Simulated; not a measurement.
# Bands of AlNi₃ along high-symmetry lines by spin

AlNi₃ (space group Pm3̄m, No. 221), with a = 3.523 Å. A PBE calculation by the program (a plane-wave cutoff of 420 eV and 10 × 10 × 10 k-points). The cell of 4 atoms carries a moment of 0.70 μB. Zero is the Fermi level, the same for both spins.

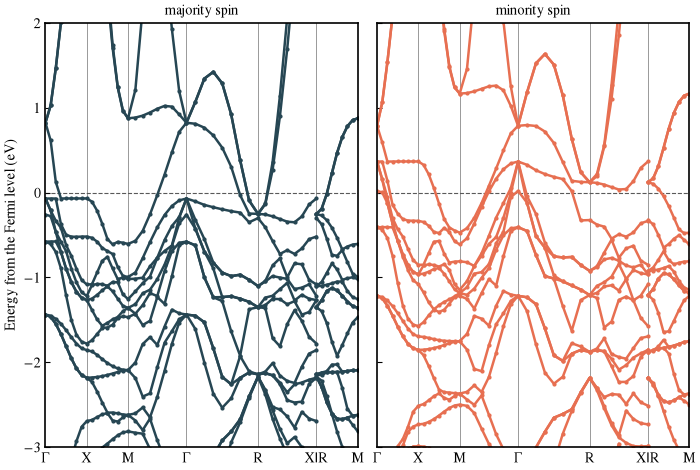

Three majority bands cross the Fermi level. Five minority bands cross the Fermi level. The bands are those of this one magnetic state; whether another order of the moments lies lower isn't tested here.

Run time: 21 s on 2 threads of Arm Neoverse V1, shared host (SCF, states at listed k-points, bands and DOS, PBE, spin-polarised, AlNi3, 4 atoms, k-mesh 10×10×10, cutoff 420 eV, dense mesh 14×14×14).
